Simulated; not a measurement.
# Thermal expansion of NaCl

NaCl in the cubic space group Fm3̄m, a = 5.464 Å. Computed with LDA phonons in the quasi-harmonic approximation.

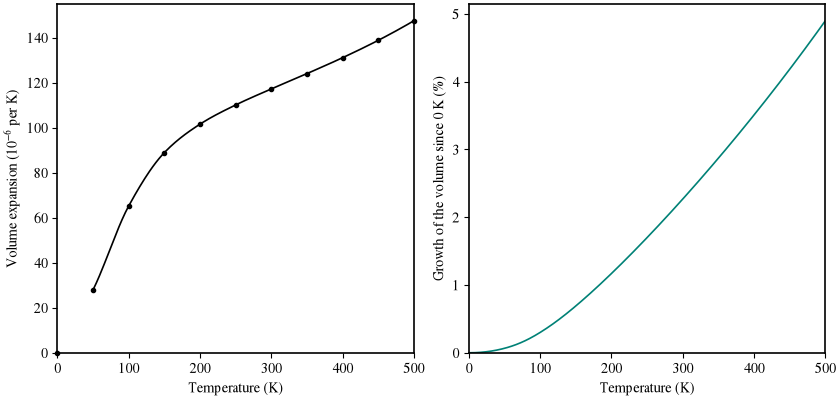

At 300 K the volume grows by 117.2 × 10⁻⁶ per kelvin, which is 39.1 × 10⁻⁶ for a length. From 0 to 500 K the volume grows by 4.90 % in all. The quasi-harmonic approximation behind this lets the phonons depend on the volume and on nothing else, which fails near melting.

Measured cost of this study's runs, whether or not they are used above (unnamed code, LDA, NaCl, 2 atoms), all on 4 threads of AMD EPYC 9R45 (Zen 5), shared host:

| run | k-mesh | cutoff | q-mesh | runs | wall time |
| --- | --- | --- | --- | --- | --- |
| SCF | 6×6×6 | 420 eV | – | 1 | 0.17 s |
| cell relaxation | 8×8×8 | 420 eV | – | 3 | 0.35 to 0.76 s each |
| DFPT phonons and thermal expansion | 8×8×8 | 487.2 eV | 2×2×2 | 1 | 40 s |
